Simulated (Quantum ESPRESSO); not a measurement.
# Zn: near-edge structure at the K edge

Zinc (Zn), hexagonal, space group P6₃/mmc (No. 194), a = 2.670 Å and c = 4.966 Å. The nearest neighbours of the Zn atom in question are 12 Zn at 2.67 to 2.92 Å. Quantum ESPRESSO's XSpectra gave the spectrum, with LDA and dipole transitions into the empty bands. One of the 14 atoms of the repeated cell carries a core hole, and the excited electron sits in the lowest empty state. Each line is drawn as a Lorentzian of 0.83 eV half width that widens to 1.75 eV at 25 eV.

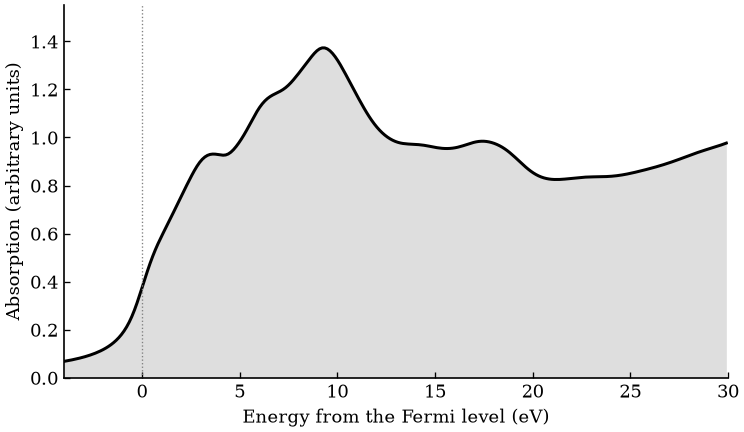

The curve peaks 9.3 eV above the Fermi level; a further maximum stands at 17.4 eV (72 % of its height). With holes 5.6 Å apart the shape may not be converged with the size of the cell.

Values given without a source come from calculations.

Run times and hardware (LDA, Zn, cutoff 62 Ry), all on 4 MPI ranks of AMD EPYC 9R45 (Zen 5), shared host:

| program | run | atoms | k-mesh | core hole | wall time |
| --- | --- | --- | --- | --- | --- |
| Quantum ESPRESSO's pw.x | SCF | 2 | 11×11×6 | – | 3.5 s |
| Quantum ESPRESSO's pw.x | SCF | 14 | 5×5×4 | XCH | 3.3 min |
| Quantum ESPRESSO's xspectra.x | absorption spectrum | 14 | 5×5×4 | XCH | 7 min |

Each time is that of one step. Some steps read the files of earlier runs, which need not all be listed here.

[This study's Quantum ESPRESSO runs used version 7.5.]
